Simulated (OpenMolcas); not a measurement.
# Tc⁵⁺ among point charges: CASSCF and CASPT2 levels and susceptibility

Aim: the splitting of the states of Tc⁵⁺ in the field of 5 point charges, its lowest levels with spin-orbit coupling and its magnetic susceptibility.

The numbers are computed with OpenMolcas 26.06 (state-averaged CASSCF and CASPT2, spin-orbit coupling by RASSI with atomic mean-field integrals), except any that are marked as measured or tabulated.

### Step 1. What is computed

- Species: Tc⁵⁺ (technetium, Z = 43, 38 electrons)
- Basis: ANO-RCC-VTZP [7s6p4d2f1g], 68 functions
- Scalar Hamiltonian: DKH2, point nucleus
- Inactive shells: 1s 2s 2p 3s 3p 3d 4s 4p
- Active space: 2 electrons in 5 orbitals (4d)
- Some configurations of this space: 4d²
- Orbitals: optimised for each spin and parity, averaged over all roots

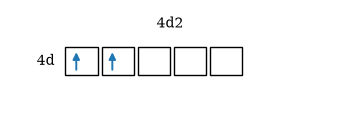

Outer shells as boxes.

The ion sits among 5 point charges of -2 e arranged as a square pyramid (C4v), 2.14 Å from the ion, with the axial distance 1.947 Å.

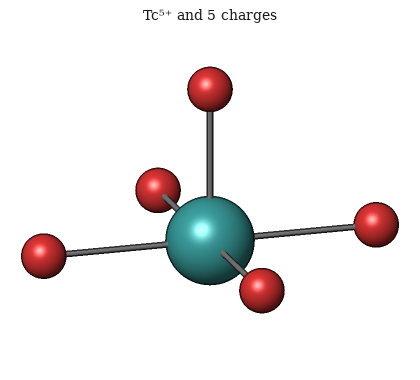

The ion and the point charges (red).

The work runs as a chain of OpenMolcas steps in one folder; each step below is one input file. Labels, J, g values, rates, χT and fits are worked out afterwards by a script from the matrices that RASSI stores.

### Step 2. Basis and integrals

The input, a.inp:

```
&GATEWAY
Coord
1

Tc 0.0 0.0 0.0
Basis=ANO-RCC-VTZP
Group=NoSym
NoMove
AngMom=0.0 0.0 0.0
AMFI
XField
5 Angstrom 0
2.140000 0.000000 0.000000 -2.000000
0.000000 2.140000 0.000000 -2.000000
-2.140000 0.000000 0.000000 -2.000000
0.000000 -2.140000 0.000000 -2.000000
0.000000 0.000000 1.947400 -2.000000
&SEWARD
```

Run with:

```console
OMP_NUM_THREADS=1 MOLCAS_MEM=1689 MOLCAS_PROJECT=a pymolcas a.inp > a.log
```

Output:

```text
Basis set label: TC.ANO-RCC...7S6P4D2F1G.

      Electronic valence basis set:
      ------------------
      Associated Effective Charge  43.000000 au
      Associated Actual Charge     43.000000 au
      Nuclear Model: Point charge

      Shell  nPrim  nBasis  Cartesian Spherical Contaminant
         s      21       7        X
         p      18       6        X
         d      13       4                 X
         f       6       2                 X
         g       4       1                 X
                  Relativistic Douglas-Kroll-Hess integrals:
                    - DKH order of Hamiltonian: 2
                    - DKH order of Properties : 0
                  Atomic mean-field integrals
```

### Step 3. CASSCF: triplets, 10 roots

The input, a.inp:

```
&RASSCF
FileOrb=start.orb
Symmetry=1
Spin=3
nActEl=2 0 0
Inactive=18
Ras2=5
CIRoot=10 10 1
SDav=10
CIMx=300
Iter=120 100
PrWF=0.3
OrbListing=Nothing
MaxOrb=0
>>> COPY $Project.JobIph JOB001
```

Run with:

```console
OMP_NUM_THREADS=1 MOLCAS_MEM=1689 MOLCAS_PROJECT=a pymolcas a.inp > a.log
```

start.orb holds the contracted functions of the basis, ordered by shell, or the orbitals of the step before.

Output, cut to the lines that bear on the results:

```text
[...]
      Number of active orbitals                  5
[...]
      Spin quantum number                      1.0
[...]
      Active orbitals                            5
[...]
      Number of CSFs                            10
      Number of root(s) required                10
[...]
      Convergence after  9 iterations
[...]
      Natural orbitals and occupation numbers for root  1
      sym 1:   0.052306   0.947694  -0.000000   0.947694   0.052306
      Natural orbitals and occupation numbers for root  2
      sym 1:   0.827671   0.827671   0.172329   0.172329   0.000000
      Natural orbitals and occupation numbers for root  3
      sym 1:   0.827671   0.172329   0.172329   0.827671  -0.000000
::    RASSCF root number  1 Total energy:  -4289.74821490
::    RASSCF root number  2 Total energy:  -4289.73926306
::    RASSCF root number  3 Total energy:  -4289.73926306
[...]
::    RASSCF root number  7 Total energy:  -4289.70245361
::    RASSCF root number  8 Total energy:  -4289.66963288
::    RASSCF root number  9 Total energy:  -4289.66963288
::    RASSCF root number 10 Total energy:  -4289.63142415
```

### Step 4. CASSCF: singlets, 15 roots

The input, a.inp:

```
&RASSCF
FileOrb=start.orb
Symmetry=1
Spin=1
nActEl=2 0 0
Inactive=18
Ras2=5
CIRoot=15 15 1
SDav=15
CIMx=300
Iter=120 100
PrWF=0.3
OrbListing=Nothing
MaxOrb=0
>>> COPY $Project.JobIph JOB002
```

Run with:

```console
OMP_NUM_THREADS=1 MOLCAS_MEM=1689 MOLCAS_PROJECT=a pymolcas a.inp > a.log
```

Output, cut to the lines that bear on the results:

```text
[...]
      Number of active orbitals                  5
[...]
      Spin quantum number                      0.0
[...]
      Active orbitals                            5
[...]
      Number of CSFs                            15
      Number of root(s) required                15
[...]
      Convergence after  8 iterations
[...]
      Natural orbitals and occupation numbers for root  1
      sym 1:   0.229645   0.770355   0.000000   0.229645   0.770355
      Natural orbitals and occupation numbers for root  2
      sym 1:   0.000000   0.909587   0.090413   0.090413   0.909587
      Natural orbitals and occupation numbers for root  3
      sym 1:   0.424974   0.424974  -0.000000   0.575026   0.575026
::    RASSCF root number  1 Total energy:  -4289.69050910
::    RASSCF root number  2 Total energy:  -4289.68772651
::    RASSCF root number  3 Total energy:  -4289.67409077
[...]
::    RASSCF root number 12 Total energy:  -4289.63030812
::    RASSCF root number 13 Total energy:  -4289.60260105
::    RASSCF root number 14 Total energy:  -4289.60204935
::    RASSCF root number 15 Total energy:  -4289.50057295
```

### Step 5. State interaction with spin-orbit coupling

The input, a.inp:

```
&RASSI
NrOfJobIphs=2 10 15
1 2 3 4 5 6 7 8 9 10
1 2 3 4 5 6 7 8 9 10 11 12 13 14 15
IphNames
JOB001
JOB002
EJob
SpinOrbit
DIPRint=1.0
SOCoupling=1000.0
Subsets=2
Property=9
'ANGMOM' 1 'ANGMOM' 2 'ANGMOM' 3 'MLTPL  1' 1 'MLTPL  1' 2 'MLTPL  1' 3
'AMFI' 1 'AMFI' 2 'AMFI' 3
SOProperty=3
'ANGMOM' 1 'ANGMOM' 2 'ANGMOM' 3
```

Output:

```text
SPIN-FREE ENERGIES:
  (Shifted by EMIN (a.u.) =      -4289.7482149000)

 SF State       Relative EMIN(au)   Rel lowest level(eV)    D:o, cm**(-1)      L_eff

     1             0.0000000000        0.0000000000              0.0000         2.9
     2             0.0089518449        0.2435921100           1964.7029         3.0
     3             0.0089518449        0.2435921100           1964.7029         3.0
     4             0.0205639252        0.5595729104           4513.2599         3.0
     5             0.0278992077        0.7591761154           6123.1683         2.9
     6             0.0278992077        0.7591761154           6123.1683         2.9
     7             0.0457612890        1.2452281114          10043.4420         3.0
    11             0.0577058021        1.5702548696          12664.9596         2.3
    12             0.0604883898        1.6459729381          13275.6671         2.7
    13             0.0741241340        2.0170204399          16268.3670         2.5
    14             0.0741241340        2.0170204399          16268.3670         2.5
     9             0.0785820187        2.1383256622          17246.7596         1.2
     8             0.0785820187        2.1383256622          17246.7596         1.2
    15             0.0830582843        2.2601310538          18229.1863         2.7
    16             0.0877301647        2.3872593975          19254.5456         3.6
    17             0.0897672700        2.4426918555          19701.6385         3.9
    18             0.0897672700        2.4426918555          19701.6385         3.9
    19             0.0954027797        2.5960418874          20938.4899         3.8
    20             0.1165888932        3.1725454048          25588.3044         3.5
    10             0.1167907543        3.1780383254          25632.6077         1.2
    21             0.1179067786        3.2084068931          25877.5468         3.8
    22             0.1179067786        3.2084068931          25877.5468         3.8
    23             0.1456138520        3.9623547689          31958.5465         4.0
    24             0.1461655508        3.9773672596          32079.6304         3.8
    25             0.2476419504        6.7386807629          54351.1258         0.7
     Dipole printing threshold changed to   1.00000000E+00

++ Dipole transition strengths (spin-free states):
   -----------------------------------------------
     for osc. strength at least  1.00000000E+00

  ( Max oscillator strength is only    1.4319828949798310E-004 )
--
Eigenvalues of complex Hamiltonian:
   -----------------------------------
  (Shifted by EMIN (a.u.) =      -4289.7482149000)

 SO State       Relative EMIN(au)   Rel lowest level(eV)    D:o, cm**(-1)     J-value

     1            -0.0064003173        0.0000000000              0.0000         2.1
     2            -0.0038466563        0.0694886546            560.4638         2.4
     3            -0.0038466563        0.0694886546            560.4638         2.4
     4             0.0033561162        0.2654860797           2141.2896         1.6
     5             0.0077236438        0.3843325605           3099.8512         2.3
     6             0.0077678252        0.3855347974           3109.5478         2.8
     7             0.0089504076        0.4177145036           3369.0947         2.8
     8             0.0089504076        0.4177145036           3369.0947         2.8
     9             0.0128020303        0.5225224980           4214.4282         3.7
    10             0.0192614415        0.6982920306           5632.1051         1.7
    11             0.0216215310        0.7625133380           6150.0848         3.1
    12             0.0216215310        0.7625133380           6150.0848         3.1
    13             0.0231364437        0.8037362106           6482.5697         2.4
    14             0.0243083267        0.8356247719           6739.7683         3.2
    15             0.0269455202        0.9073864641           7318.5654         1.9
    16             0.0269455202        0.9073864641           7318.5654         1.9
    17             0.0338889039        1.0963255604           8842.4620         1.6
    18             0.0339164791        1.0970759176           8848.5140         1.7
    19             0.0474443052        1.4651868189          11817.5287         3.1
    20             0.0474588572        1.4655827987          11820.7225         2.7
    21             0.0474588572        1.4655827987          11820.7225         2.7
    22             0.0587723129        1.7734376117          14303.7390         1.5
    23             0.0594917714        1.7930150768          14461.6419         1.9
    24             0.0710857373        2.1085029592          17006.2233         1.9
    25             0.0710857373        2.1085029592          17006.2233         1.9
    26             0.0734172034        2.1719453842          17517.9209         1.4
    27             0.0762474817        2.2489611794          18139.0952         1.2
    28             0.0814938345        2.3917217127          19290.5366         2.0
    29             0.0814938345        2.3917217126          19290.5366         2.0
    30             0.0816515433        2.3960131892          19325.1497         1.5
    31             0.0824266639        2.4171052941          19495.2690         1.4
    32             0.0843878192        2.4704710496          19925.6928         2.3
    33             0.0881074522        2.5716874189          20742.0579         3.6
    34             0.0906033690        2.6396047734          21289.8483         3.5
    35             0.0906033690        2.6396047734          21289.8483         3.5
    36             0.0967192538        2.8060264771          22632.1298         3.2
    37             0.1161065390        3.3335813839          26887.1471         2.1
    38             0.1161065390        3.3335813839          26887.1471         2.1
    39             0.1176245159        3.3748876399          27220.3045         2.9
    40             0.1180412341        3.3862271189          27311.7636         1.9
    41             0.1199280829        3.4375708912          27725.8791         2.4
Weights of the five most important spin-orbit-free states for each spin-orbit state.

 SO State  Total energy (au)           Spin-free states, spin, and weights
 -------------------------------------------------------------------------------------------------------
    1        -0.006400       1 1.0  0.6912    3 1.0  0.1395    2 1.0  0.1395    6 1.0  0.0114    5 1.0  0.0114
    2        -0.003847       1 1.0  0.7505    2 1.0  0.1648    3 1.0  0.0529    4 1.0  0.0153    5 1.0  0.0046
    3        -0.003847       1 1.0  0.7505    3 1.0  0.1648    2 1.0  0.0529    4 1.0  0.0153    6 1.0  0.0046
    4         0.003356       2 1.0  0.3715    3 1.0  0.3715    4 1.0  0.1733    6 1.0  0.0327    5 1.0  0.0327
    5         0.007724       2 1.0  0.4489    3 1.0  0.4489    6 1.0  0.0490    5 1.0  0.0490   11 0.0  0.0024
    6         0.007768       3 1.0  0.4860    2 1.0  0.4860    5 1.0  0.0139    6 1.0  0.0139   23 0.0  0.0002
    7         0.008950       2 1.0  0.5855    1 1.0  0.2245    4 1.0  0.1720    7 1.0  0.0106    5 1.0  0.0042
    8         0.008950       3 1.0  0.5855    1 1.0  0.2245    4 1.0  0.1720    7 1.0  0.0106    6 1.0  0.0042
    9         0.012802       3 1.0  0.3449    2 1.0  0.3449    1 1.0  0.2974   16 0.0  0.0064    5 1.0  0.0031
   10         0.019261       5 1.0  0.3880    6 1.0  0.3880    7 1.0  0.0802   11 0.0  0.0540    3 1.0  0.0448
   11         0.021622       4 1.0  0.7596    3 1.0  0.0973    2 1.0  0.0947    7 1.0  0.0304    1 1.0  0.0082
   12         0.021622       4 1.0  0.7596    2 1.0  0.0973    3 1.0  0.0947    7 1.0  0.0304    1 1.0  0.0082
```

These steps: 6.6 s of run time, 1 thread, shared host.

Spin-free states:

```
  state  degeneracy  E (cm-1)  free-ion L (%)
triplet           1         0          F (95)
triplet           2      1965          F (99)
triplet           1      4513         F (100)
triplet           2      6123          F (93)
triplet           1     10043         F (100)
singlet           1     12665          D (88)
singlet           1     13276          D (72)
singlet           2     16268          D (81)
triplet           2     17247          P (92)
singlet           1     18229          D (67)
singlet           1     19255          G (76)
singlet           2     19702          G (92)
singlet           1     20938          G (88)
singlet           1     25588          G (72)
triplet           1     25633          P (95)
singlet           2     25878          G (89)
singlet           1     31959         G (100)
singlet           1     32080          G (89)
singlet           1     54351          S (92)
```

With spin-orbit coupling:

| E (cm-1) | Degeneracy | 2S+1 | g |
| --- | --- | --- | --- |
| 0.0 | 1 | 3 |  |
| 560.5 | 2 | 3 | 0.00 0.00 3.29 |
| 2141 | 1 | 3 |  |
| 3100 | 1 | 3 |  |
| 3110 | 1 | 3 |  |
| 3369 | 2 | 3 | 0.00 0.00 0.35 |
| 4214 | 1 | 3 |  |
| 5632 | 1 | 3 |  |
| 6150 | 2 | 3 | 0.00 0.00 1.96 |
| 6483 | 1 | 3 |  |
| 6740 | 1 | 3 |  |
| 7319 | 2 | 3 | 0.00 0.00 3.94 |
| 8842 | 1 | 3 |  |
| 8849 | 1 | 3 |  |
| 11818 | 1 | 3 |  |
| 11821 | 2 | 3 | 0.00 0.00 5.39 |
| 14304 | 1 | 1 |  |
| 14462 | 1 | 1 |  |
| 17006 | 2 | 1 | 0.00 0.00 1.52 |
| 17518 | 1 | 3 |  |
| 18139 | 1 | 3 |  |
| 19291 | 2 | 3 | 0.00 0.00 1.79 |
| 19325 | 1 | 3 |  |
| 19495 | 1 | 3 |  |

Principal g values are given for doublets only; a zero marks a field direction without first-order Zeeman splitting.

Powder χT (cm³ K/mol): 0.00 at 2 K, 0.00 at 5 K, 0.00 at 10 K, 0.01 at 20 K, 0.01 at 50 K, 0.03 at 100 K, 0.05 at 150 K, 0.07 at 200 K, 0.10 at 250 K, 0.13 at 300 K.

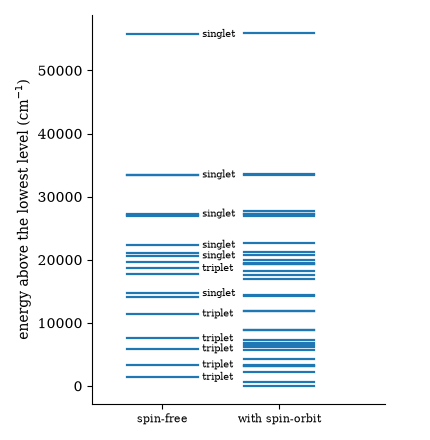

The states in the field without (left) and with (right) spin-orbit coupling.

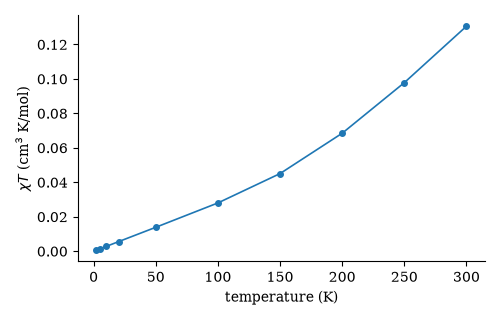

χT against temperature.

Orbitals of the lowest block (energies include the constant potential of the surroundings):

```
shell     space  energy (hartree)  mean occupation  ⟨r²⟩ (bohr²)
   1s  inactive         -777.2698            2.000       0.00155
   2s  inactive         -113.7270            2.000        0.0262
   2p  inactive         -101.5931            6.000        0.0207
   3s  inactive          -20.9725            2.000         0.195
   3p  inactive          -16.8701            6.000         0.199
   3d  inactive          -10.2095           10.000         0.189
   4s  inactive           -3.0879            2.000          1.22
   4p  inactive           -1.7965            6.000          1.45
   4d      RAS2                              2.000          2.31
```

[end of part 1 of 2]

Of two timed runs behind this, the shorter needed 6.1 s of wall time and the longer 6.6 s, on one thread (processor not recorded).
